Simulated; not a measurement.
Consider MnPd, space group P4/mmm.

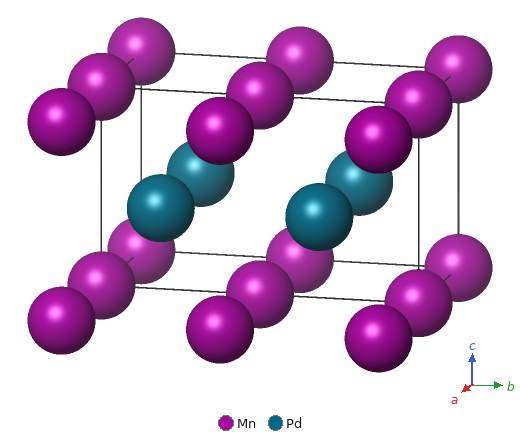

The structure (manganese purple, palladium blue). 2×1×1 cells are drawn. Some periodic images of atoms are drawn too.

The structure is tetragonal, space group P4/mmm (No. 123). Conventional cell: a = 2.877 Å, b = 2.877 Å, c = 3.585 Å, α = 90.00°, β = 90.00°, γ = 90.00°. Nearest to Mn lie 8 Pd at 2.71 Å and 4 Mn at 2.88 Å. Nearest to Pd lie 8 Mn at 2.71 Å and 4 Pd at 2.88 Å. Farther neighbours are not listed.

```xyz
4
Lattice="2.8770 0.0000 0.0000 0.0000 5.7540 0.0000 0.0000 0.0000 3.5850" Properties=species:S:1:pos:R:3 pbc="T T T"
Mn    0.0000    0.0000    0.0000
Mn    0.0000    2.8770    0.0000
Pd    1.4385    1.4385    1.7925
Pd    1.4385    4.3155    1.7925
```

Computed with an electronic-structure code: LDA; plane-wave spin-polarised DFT, collinear, default PAW files, self-consistent single point. Settings: cutoff 420 eV, 14×7×10 k-mesh, Fermi-Dirac occupations, smearing width 0.15 eV, search for lower states off, initial order antiferro q=(0,1/2,0) +-, supercell matrix ([1, 0, 0], [0, 2, 0], [0, 0, 1]), start orbitals atoms, starting moments 3.5 -3.5 0 0 μB. Functional: LDA. The cell is a database entry; whether it is the phase that this substance takes at low temperature was not checked, so the results belong to this structure alone. The program's own search for lower states was off in the run that this rests on.

**Question.** What does the calculation give for the site moment?

Opposed moments of equal size cancel, so the cell has no net moment. Symmetry leaves 2 kinds of site among the 4 atoms, and equivalent atoms carry values of equal size. Of the site moment by atom, the largest in size is 3.70 μB, on Mn1.

Site moment by atom:

```tsv
atom	site moment (μB)
Mn1	3.70
Mn2	-3.70
Pd3	0.00
Pd4	0.00
```

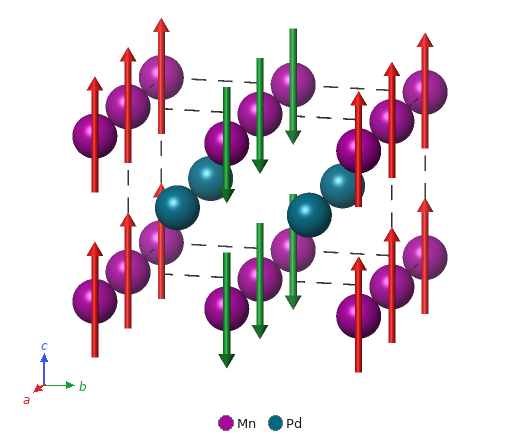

Site moment as arrows, the longest 3.70 μB. Up and down stand for the sign. Arrows give size and sign along the axis of quantisation, drawn up and down the page. The two directions have two colours. 2×1×1 cells are drawn.

The run (SCF, LDA, spin-polarised, MnPd, 4 atoms, k-mesh 14×7×10, cutoff 420 eV) took 19 s on 2 threads of Arm Neoverse V1, shared host.

[Logs and program files are shortened in this print: banners, set-up blocks, solver, clock and traceback lines can be left out without a mark of their own.]

[Logs are printed without paths, hosts, clocks, repeated set-up lines and the standing remarks that a program may print on its own settings, such as how far it seeks lower states.]

[Hosts, paths, dates, database ids (printed as entryN), source tags and the programs' standing remarks are cut or masked in the printed files.]

[Where a cell is said to come from a database of computed structures, the database is the Materials Project.]
